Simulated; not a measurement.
# Lattice dynamics of BaZrO3 (Pm-3m)

How does BaZrO3 (Pm-3m) vibrate, and is this structure a minimum?

Calculated with an electronic-structure code; DFT PBE, scalar-relativistic, plane waves, PAW.

The experiments to compare with:

“Excitation-Dependent Photoluminescence of BaZrO3:Eu3+ Crystals” (2022, pmc:9457899) reports for BaZrO3, cubic perovskite, by XRD Rietveld refinement (undoped submicron crystals from molten salt synthesis): lattice constant a (a, undoped) 4.1947 ± 0.0002 Å [submicron molten-salt powder; measurement temperature not stated].

“Broadband dielectric spectroscopy of Ba(Zr,Ti)O3: dynamics of relaxors and diffuse ferroelectrics” (2013, arxiv:1312.3131) quotes from earlier work for BaZrO3, cubic perovskite (ceramic, earlier study, 300 K): static dielectric constant (static permittivity) about 36 [polycrystalline ceramic; value quoted from the authors' earlier paper].

Most raw output is cut from this account.

## (1) The structure

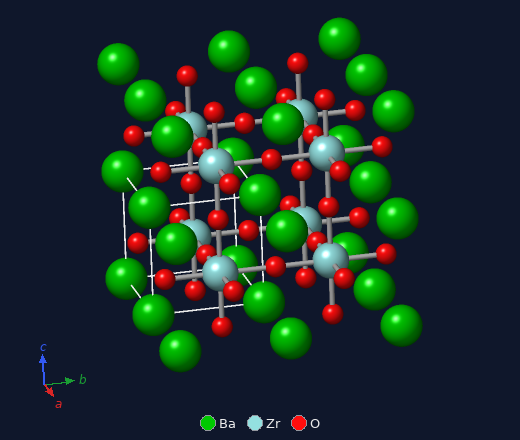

The starting structure, seen slightly off an axis (barium green, zirconium light teal, oxygen red). 2×2×2 cells are drawn. Some periodic images of atoms are drawn too.

## (2) Relaxation

The cell and atoms are relaxed, since residual forces and stress would shift the frequencies.

input.yaml reads:

```yaml
crystal:
  lattice:
    - [4.19134, 0.0, 0.0]
    - [0.0, 4.19134, 0.0]
    - [0.0, 0.0, 4.19134]
  atoms:
    - { symbol: Ba, position: [0.0, 0.0, 0.0] }
    - { symbol: Zr, position: [0.5, 0.5, 0.5] }
    - { symbol: O, position: [0.0, 0.5, 0.5] }
    - { symbol: O, position: [0.5, 0.0, 0.5] }
    - { symbol: O, position: [0.5, 0.5, 0.0] }
kpoints:
  mp_grid: { grid: [6, 6, 6] }
hamiltonian:
  xc: pbe
scf:
  occupations: { method: gaussian, width: 0.02 }
output:
  forces: true
  stress: true
  eigenvalues: true
relax:
  adjacent_minimum: "off"
  f_tol: 0.005
  max_steps: 80
  cell: { stress_tol: 0.05 }
```

The run is started by

```sh
$ dft run input.yaml --threads 4 --pin off --max-ram 14336MiB --backend cpu --events-out ev --progress --plain --runs-dir out
```

Wall time 4.6 s (4 threads of Arm Neoverse V2, shared host); peak memory 0.41 GiB.

Relaxation path:

```csv
step,energy less that of the first step (eV),largest force component (eV/Å),pressure (GPa),volume (Å³)
1,0.0000,0.0000,4.05,73.63
2,-0.0082,0.0000,-1.94,76.43
3,-0.0169,0.0000,-0.07,75.50
4,-0.0171,0.0000,0.00,75.47
5*,-0.0238,0.0000,0.14,75.47
6,-0.0237,0.0000,0.00,75.53
7*,-0.0238,0.0000,0.01,75.53
```

Relaxation steps marked * repeat the geometry before them on a plane-wave basis chosen anew for their cell, so energy and pressure can jump there.

Forces are held to the 48 operations that the run works with; a distortion that breaks them can't arise in this run.

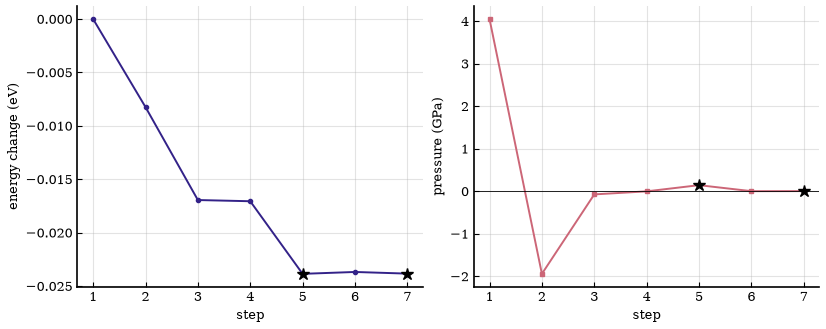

Energy and pressure along the relaxation. Stars mark steps on a basis chosen anew.

```csv
"conventional cell, symmetrised",before,after,change
a (Å),4.191,4.227,+0.9 %
b (Å),4.191,4.227,+0.9 %
c (Å),4.191,4.227,+0.9 %
volume (Å³/atom),14.73,15.11,+2.6 %
```

The relaxed structure:

```cif
data_structure
_symmetry_space_group_name_H-M 'P 1'
_symmetry_Int_Tables_number 1
_cell_length_a 4.2272
_cell_length_b 4.2272
_cell_length_c 4.2272
_cell_angle_alpha 90.000
_cell_angle_beta 90.000
_cell_angle_gamma 90.000
_cell_volume 75.53
loop_
_atom_site_label
_atom_site_type_symbol
_atom_site_fract_x
_atom_site_fract_y
_atom_site_fract_z
_atom_site_occupancy
Ba1 Ba 0.00000 0.00000 0.00000 1
Zr2 Zr 0.50000 0.50000 0.50000 1
O3 O 0.00000 0.50000 0.50000 1
O4 O 0.50000 0.00000 0.50000 1
O5 O 0.50000 0.50000 0.00000 1
```

Numbers from this step:

```
pressure           : 0.005863 GPa
gap on the k-mesh  : 3.180 eV
volume per atom    : 15.11 Å³
direct gap on mesh : 3.404 eV
```

In this step the volume went from 14.73 to 15.11 Å³/atom.

## (3) Tight relaxation

Phonons need a cell at rest on their own settings, so the relaxation is repeated with tight tolerances on forces and stress on the k mesh and occupations of the first response run.

input.yaml reads:

```yaml
crystal:
  lattice:
    - [4.2271626591, 0.0, 0.0]
    - [0.0, 4.2271626591, 0.0]
    - [0.0, 0.0, 4.2271626591]
  atoms:
    - { symbol: Ba, position: [0.0, 0.0, 0.0] }
    - { symbol: Zr, position: [0.5, 0.5, 0.5] }
    - { symbol: O, position: [0.0, 0.5, 0.5] }
    - { symbol: O, position: [0.5, 0.0, 0.5] }
    - { symbol: O, position: [0.5, 0.5, 0.0] }
kpoints:
  mp_grid: { grid: [6, 6, 6] }
hamiltonian:
  xc: pbe
scf:
  occupations: { method: fixed }
output:
  forces: true
  stress: true
  eigenvalues: true
relax:
  adjacent_minimum: "off"
  f_tol: 0.001
  max_steps: 60
  cell: { stress_tol: 0.01 }
```

The job ended after 1.5 s (4 threads; peak memory 0.41 GiB; 5.1 s of CPU time).

Little changed from the start: no atom moved by 0.005 Å and no cell edge by 0.1 %.

This step gave:

| Property | Result |
| --- | --- |
| pressure | 0.005862 GPa |

The forces vanish by symmetry and the pressure is 0.006 GPa, within the tolerances set. The cell now holds 15.11 Å³/atom.

## (4) Linear response at the zone centre

The zone centre is the only wavevector solved here; it holds the modes that light can see, as far as symmetry allows. The response to a homogeneous field gives the Born charges and the dielectric tensor.

input.yaml, as its differences from that of step 3:

```diff
@@ -18,9 +18,6 @@
 output:
-  forces: true
-  stress: true
   eigenvalues: true
-relax:
-  adjacent_minimum: "off"
-  f_tol: 0.001
-  max_steps: 60
-  cell: { stress_tol: 0.01 }
+phonons:
+  method: dfpt
+  dielectric: true
+  rigid_motions: translations
```

Run time: 29 s. Hardware: 4 threads; peak memory 1 GiB.

Numbers from this step:

| Quantity | Value |
| --- | --- |
| sum-rule residual before enforcement | 4.43e-4 eV/Å² |
| miss of the charge sum rule | 0.01147 e |
| estimated error of the dielectric tensor | 0.01627 |
| estimated error of the Born charges | 0.03411 e |
| point group | m-3m |
| highest optical mode at the zone centre (no LO-TO term) | 471.7 cm⁻¹ |
| lowest optical zone-centre mode | 86.16 cm⁻¹ |
| mean high-frequency dielectric constant | 4.866 |
| largest Born charge (third of the trace) | 6.107 e |
| mean static dielectric constant | 81.05 |
| top of the zone-centre spectrum with the field | 661.8 cm⁻¹ |

Without the LO-TO term. Patterns of degenerate modes are one choice out of their space. The modes at Γ (shares of kinetic energy by element, %):

```csv
mode,frequency (cm⁻¹),symmetry,Ba %,Zr %,O %
1,0.0,acoustic,50,33,17
2,0.0,acoustic,50,33,17
3,0.0,acoustic,50,33,17
4,86.2,T1u,42,9,49
5,86.2,T1u,42,9,49
6,86.2,T1u,42,9,49
7,181.2,T1u,8,57,35
8,181.2,T1u,8,57,35
9,181.2,T1u,8,57,35
10,186.0,T2u,0,0,100
11,186.0,T2u,0,0,100
12,186.0,T2u,0,0,100
13,471.7,T1u,0,1,99
14,471.7,T1u,0,1,99
15,471.7,T1u,0,1,99
```

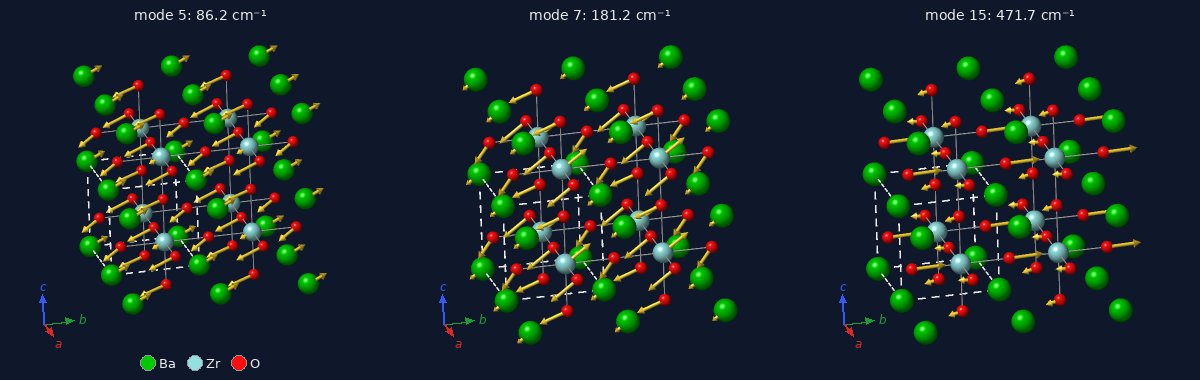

Displacement patterns of modes 5, 7 and 15 at Γ; arrows are exaggerated. 2×2×2 cells are drawn. Some periodic images of atoms are drawn too.

Optical modes at the zone centre, without and with the macroscopic field of the longitudinal modes; each column is sorted by frequency, so a row need not hold one and the same mode. Modes with and without the field, by row:

```
rank among optical modes  no field (cm⁻¹)  q along (1, 0, 0) (cm⁻¹)
                       1             86.2                      86.2
                       2             86.2                      86.2
                       3             86.2                     123.7
                       4            181.2                     181.2
                       5            181.2                     181.2
                       6            181.2                       186
                       7              186                       186
                       8              186                       186
                       9              186                     367.1
                      10            471.7                     471.7
                      11            471.7                     471.7
                      12            471.7                     661.8
```

Born charge (rows field, columns displacement) (e), principal values of the symmetric part by kind of site:

```
atom  atoms with these values    low  middle   high   mean
 Ba1                        1   2.74    2.74   2.74   2.74
 Zr2                        1   6.11    6.11   6.11   6.11
  O3                        3  -4.84   -2.00  -2.00  -2.95
```

In full for Ba1:

```
2.74 0.00 0.00
0.00 2.74 0.00
0.00 0.00 2.74
```

High-frequency dielectric tensor:

```
4.87 0.00 0.00
0.00 4.87 0.00
0.00 0.00 4.87
```

Static dielectric tensor (ions relaxed, fixed cell):

```
81.05  0.00  0.00
 0.00 81.05  0.00
 0.00  0.00 81.05
```

Transverse modes. Infrared lines, with heights relative to the strongest:

```
position (cm⁻¹)  label  relative intensity
             86    T1u                  53
            181    T1u                 100
            186    T2u                 0.0
            472    T1u                  64
```

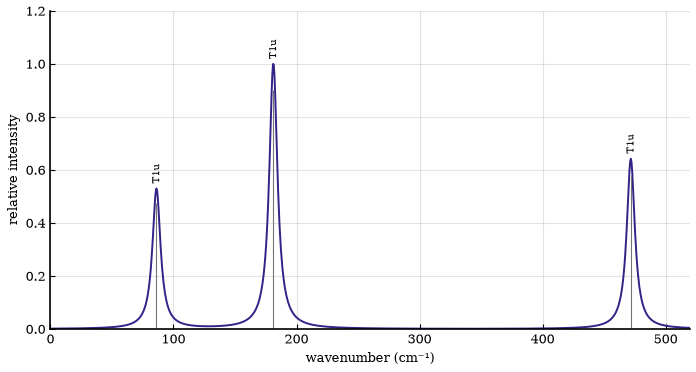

The infrared spectrum, broadened with Lorentzians of width 8 cm⁻¹; bars mark the lines.

Before it was imposed, the acoustic sum rule was missed by 4.4e-4 eV/Å² and the charge sum rule by 0.011 e. Small misses are needed for a sound result but don't prove that mesh and cutoff are converged. The lowest optical mode is real, 86.2 cm⁻¹.

## (5) What came out

```json
{
 "space group after relaxation (within 0.01 Å)": "Pm-3m",
 "volume per atom": "15.1 Å³",
 "gap on the k-mesh": "3.18 eV",
 "highest optical mode at the zone centre (no LO-TO term)": "472 cm⁻¹",
 "top of the zone-centre spectrum with the field": "662 cm⁻¹",
 "lowest optical zone-centre mode": "86.2 cm⁻¹",
 "mean high-frequency dielectric constant": "4.87",
 "mean static dielectric constant": "81.1",
 "largest Born charge (third of the trace)": "6.11 e",
 "imaginary modes at Γ (the only wavevector solved)": "none"
}
```

**Reading.** The structure is stable against zone-centre distortions, since no mode there is imaginary; other wavevectors were not solved, so zone-boundary instabilities are untested. Without the field, the optical modes at Γ span 86 to 472 cm⁻¹. No dispersion was computed. The highest mode in this list at Γ, 471.7 cm⁻¹, is mostly motion of O (99 % of the kinetic energy). With the macroscopic field of the longitudinal modes the top of the zone-centre spectrum lies at 662 cm⁻¹, against 472 cm⁻¹ without it. Lattice motion raises the mean dielectric constant from 4.866 to 81.05. The strongest infrared line is at 181 cm⁻¹. Spin-orbit coupling is left out, which can matter for the heavy elements here. These are harmonic frequencies at zero temperature: anharmonic shifts, linewidths and thermal expansion are left out.

Computed beside measured:

| quantity | measured | PBE, PAW |
| --- | --- | --- |
| lattice constant a (Å) | 4.1947 | 4.227 (+0.8 %) |
| static dielectric constant (mean of the tensor) | 36 | 81.05 (+125.1 %) |

Measured values from pmc:9457899 (2022) and arxiv:1312.3131 (2013).

**Verdict.** The lattice constant a is off by +0.8 %: fair agreement. The static dielectric constant is off by +125.1 %. The grades are ours: good and fair within 0.7 and 1.5 % for the lattice constant a and 10 and 25 % for the static dielectric constant. For lattice constants and static dielectric constant the calculation has a static lattice, without zero-point motion or thermal expansion (measured at up to 300 K). As a rule both would widen the computed cell, so the excess over experiment is if anything larger than shown.

[Logs are printed without paths, hosts, clocks, repeated set-up lines and the standing remarks that a program may print on its own settings, such as how far it seeks lower states.]

[Hosts, paths, dates, database ids (printed as entryN), source tags and the programs' standing remarks are cut or masked in the printed files.]
